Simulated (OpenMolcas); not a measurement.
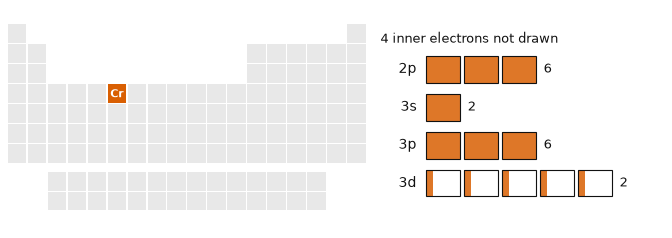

Figure 1. Left, the place of chromium in the periodic table; right, the outer shells of the leading configuration of the lowest level: a box for each of the 2l + 1 orbitals, shaded by the share of the shell that is filled, with the electron count at the right.

# Cr⁴⁺: multiconfigurational calculation

System: Cr⁴⁺, among 4 point charges of −3 e at 1.95 Å, tetrahedron (Td), whose field is part of the energies.
Method: state-averaged SS-CASPT2, IPEA shift 0.25, imaginary shift 0.1 hartree, closed shells 3s 3p correlated, active space 2 electrons in the shell 3d, basis ANO-RCC-VDZP, DKH2 scalar Hamiltonian, spin-orbit coupling by RASSI with atomic mean-field integrals (OpenMolcas).

## Input
```
&GATEWAY
Coord
1

Cr 0.0 0.0 0.0
Basis=ANO-RCC-VDZP
Group=NoSym
NoMove
AngMom=0.0 0.0 0.0
AMFI
XField
4 Angstrom 0
1.125833 1.125833 1.125833 -3.000000
1.125833 -1.125833 -1.125833 -3.000000
-1.125833 1.125833 -1.125833 -3.000000
-1.125833 -1.125833 1.125833 -3.000000
&SEWARD
&RASSCF
FileOrb=start.orb
Symmetry=1
Spin=3
nActEl=2 0 0
Inactive=9
Ras2=5
CIRoot=10 10 1
SDav=10
CIMx=300
Iter=120 100
PrWF=0.3
OrbListing=Nothing
MaxOrb=0
>>> COPY $Project.JobIph JOB001
&RASSCF
FileOrb=start.orb
Symmetry=1
Spin=1
nActEl=2 0 0
Inactive=9
Ras2=5
CIRoot=15 15 1
SDav=15
CIMx=300
Iter=120 100
PrWF=0.3
OrbListing=Nothing
MaxOrb=0
>>> COPY $Project.JobIph JOB002
&RASSI
NrOfJobIphs=2 10 15
1 2 3 4 5 6 7 8 9 10
1 2 3 4 5 6 7 8 9 10 11 12 13 14 15
IphNames
JOB001
JOB002
EJob
SpinOrbit
DIPRint=1.0
SOCoupling=1000.0
Subsets=2
Property=9
'ANGMOM' 1 'ANGMOM' 2 'ANGMOM' 3 'MLTPL  1' 1 'MLTPL  1' 2 'MLTPL  1' 3
'AMFI' 1 'AMFI' 2 'AMFI' 3
SOProperty=3
'ANGMOM' 1 'ANGMOM' 2 'ANGMOM' 3
>>> COPY JOB001 $Project.JobIph
&CASPT2
Multistate=10 1 2 3 4 5 6 7 8 9 10
NoMult
Frozen=5
IPEA=0.25
Imaginary=0.1
MaxIter=60
WThr=0.0 0.3 0.05
PrWF=0.5
NoMix
>>> COPY JOB002 $Project.JobIph
&CASPT2
Multistate=15 1 2 3 4 5 6 7 8 9 10 11 12 13 14 15
NoMult
Frozen=5
IPEA=0.25
Imaginary=0.1
MaxIter=60
WThr=0.0 0.3 0.05
PrWF=0.5
NoMix
```

The file start.orb holds starting orbitals from an earlier step. A driver script formed the levels outside the program, from RASSI's spin-orbit matrix and the CASPT2 energies (for multi-state variants, the effective Hamiltonian), averaged over the components of each term or state. The log and the time are those of the CASPT2 step.

Hardware: 1 CPU thread, shared host.

Run as:
```bash
OMP_NUM_THREADS=1 MOLCAS_MEM=1689 MOLCAS_PROJECT=a pymolcas a.inp > a.log  # once for each step of the input, in one work folder
```

## Log (extracts)
```
--- CASPT2 ---
Orbital specifications:
      -----------------------

      Symmetry species                           1
                                                 a
      Frozen orbitals                            5
      Inactive orbitals                          4
      Active orbitals                            5
      Secondary orbitals                        20
      Deleted orbitals                           0
      Number of basis functions                 34
Type of calculation                        SS-CASPT2
      Fock operator                              state-specific
      IPEA shift                                 0.25
      Real shift                                 0.00
      Imaginary shift                            0.10
      The input orbitals will be transformed to quasi-canonical
Reference energy:       -1059.0405549509
      E2 (Non-variational):      -0.2273555209
      Shift correction:          -0.0000614123
      E2 (Variational):          -0.2274169332
      Total energy:           -1059.2679718841
      Residual norm:              0.0000000523
      Reference weight:           0.96524
      Contributions to the CASPT2 correlation energy
      Active & Virtual Only:         -0.0031946586
      One Inactive Excited:          -0.0766997310
      Two Inactive Excited:          -0.1474611313
Reference energy:       -1059.0309703543
      E2 (Non-variational):      -0.2295560670
      Shift correction:          -0.0000650433
      E2 (Variational):          -0.2296211103
      Total energy:           -1059.2605914646
      Residual norm:              0.0000003742
      Reference weight:           0.96438
      Contributions to the CASPT2 correlation energy
      Active & Virtual Only:         -0.0034456570
      One Inactive Excited:          -0.0777677135
      Two Inactive Excited:          -0.1483426965
::    CASPT2 Root  1     Total energy:  -1059.26797188
::    CASPT2 Root  2     Total energy:  -1059.26059146
::    CASPT2 Root  3     Total energy:  -1059.25867676
::    CASPT2 Root  4     Total energy:  -1059.26063243
::    CASPT2 Root  5     Total energy:  -1059.25341773
::    CASPT2 Root  6     Total energy:  -1059.25330245
::    CASPT2 Root  7     Total energy:  -1059.25358281
::    CASPT2 Root  8     Total energy:  -1059.18570557
::    CASPT2 Root  9     Total energy:  -1059.18581290
::    CASPT2 Root 10     Total energy:  -1059.18570844
--- CASPT2 ---
Orbital specifications:
      -----------------------

      Symmetry species                           1
                                                 a
      Frozen orbitals                            5
      Inactive orbitals                          4
      Active orbitals                            5
      Secondary orbitals                        20
      Deleted orbitals                           0
      Number of basis functions                 34
Type of calculation                        SS-CASPT2
      Fock operator                              state-specific
      IPEA shift                                 0.25
      Real shift                                 0.00
      Imaginary shift                            0.10
      The input orbitals will be transformed to quasi-canonical
Reference energy:       -1058.9624159694
      E2 (Non-variational):      -0.2420085703
      Shift correction:          -0.0000741950
      E2 (Variational):          -0.2420827654
      Total energy:           -1059.2044987348
      Residual norm:              0.0000002765
      Reference weight:           0.96132
      Contributions to the CASPT2 correlation energy
      Active & Virtual Only:         -0.0081553292
      One Inactive Excited:          -0.0779126962
      Two Inactive Excited:          -0.1559405449
Reference energy:       -1058.9624159694
      E2 (Non-variational):      -0.2421051099
      Shift correction:          -0.0000742688
      E2 (Variational):          -0.2421793787
      Total energy:           -1059.2045953482
      Residual norm:              0.0000002718
      Reference weight:           0.96129
      Contributions to the CASPT2 correlation energy
      Active & Virtual Only:         -0.0081553026
      One Inactive Excited:          -0.0779134004
      Two Inactive Excited:          -0.1560364069
::    CASPT2 Root  1     Total energy:  -1059.20449873
::    CASPT2 Root  2     Total energy:  -1059.20459535
::    CASPT2 Root  3     Total energy:  -1059.19833018
::    CASPT2 Root  4     Total energy:  -1059.19846277
::    CASPT2 Root  5     Total energy:  -1059.19812023
::    CASPT2 Root  6     Total energy:  -1059.16150382
::    CASPT2 Root  7     Total energy:  -1059.15846777
::    CASPT2 Root  8     Total energy:  -1059.15821050
::    CASPT2 Root  9     Total energy:  -1059.15875046
::    CASPT2 Root 10     Total energy:  -1059.15369794
::    CASPT2 Root 11     Total energy:  -1059.15366344
::    CASPT2 Root 12     Total energy:  -1059.15127650
::    CASPT2 Root 13     Total energy:  -1059.15112097
::    CASPT2 Root 14     Total energy:  -1059.15106493
::    CASPT2 Root 15     Total energy:  -1059.01874066
```

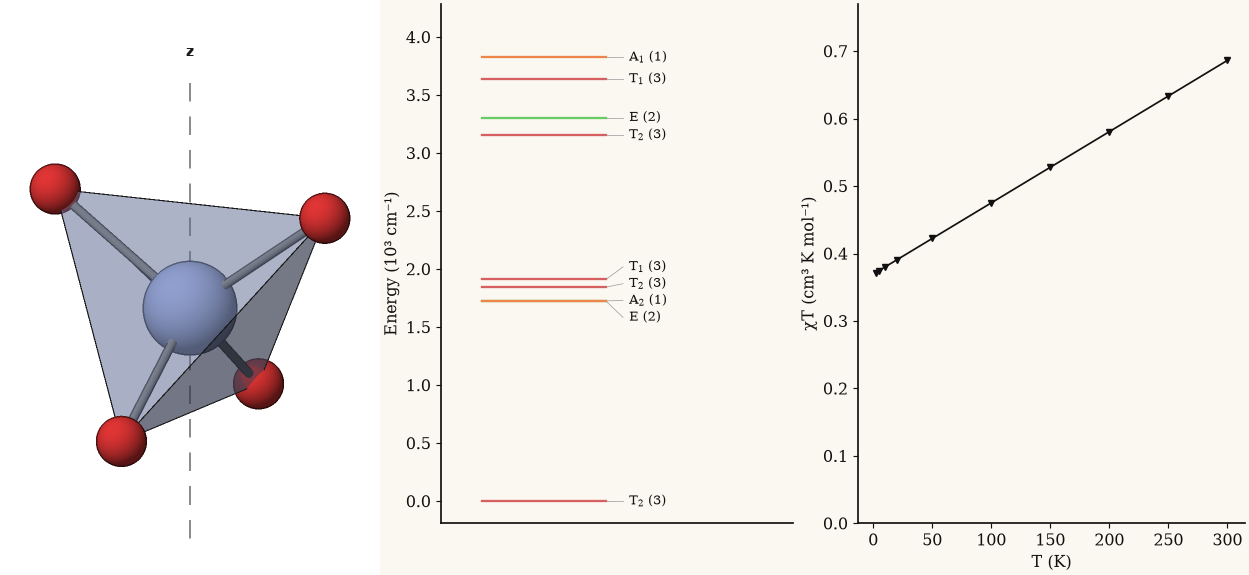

Figure 2. Cr⁴⁺ (3d²) among 4 point charges of −3 e at 1.95 Å, arranged as: tetrahedron (Td), with its levels and susceptibility. Labels give the representation in O, Td, D4 or D3 as the site allows (double group for half-integer spin) where it could be assigned and, in brackets, the degeneracy; spin-free states, where drawn, share the zero of the spin-orbit levels. Powder susceptibility by Van Vleck's formula. The ground level is T₂, 3-fold degenerate, 100 % from states of spin multiplicity 3. The next level lies at 1,720 cm⁻¹ (E). χT is 0.372 cm³ K mol⁻¹ at 2 K and 0.686 at 300 K, an effective moment of 2.34 μB.

## Results in brief

```
                                 quantity                                                     value
                                  outcome  converged; degenerate states are split by up to 429 cm⁻¹
      energy of the lowest spin-free term                                       −1059.26797 hartree
    energy of the lowest spin-orbit level                                       −1059.26860 hartree
                CASPT2 correlation energy                                           −0.2274 hartree
largest spread among components of a term                                                429.2 cm⁻¹
                  lowest reference weight                                                     0.954
                                wall time                                                     1.8 s
```

## Remarks

The components of ³T2, which symmetry makes degenerate, are split by 429 cm⁻¹ in CASPT2, and those of 3 more by over 50 cm⁻¹. This is an artefact; the levels of such states rest on averages and are uncertain by about as much. To bear in mind: point charges lack covalency, field too small at true ligand charges.

Time and hardware: the OpenMolcas run behind this took 1.8 s of wall time on one thread (processor not recorded).
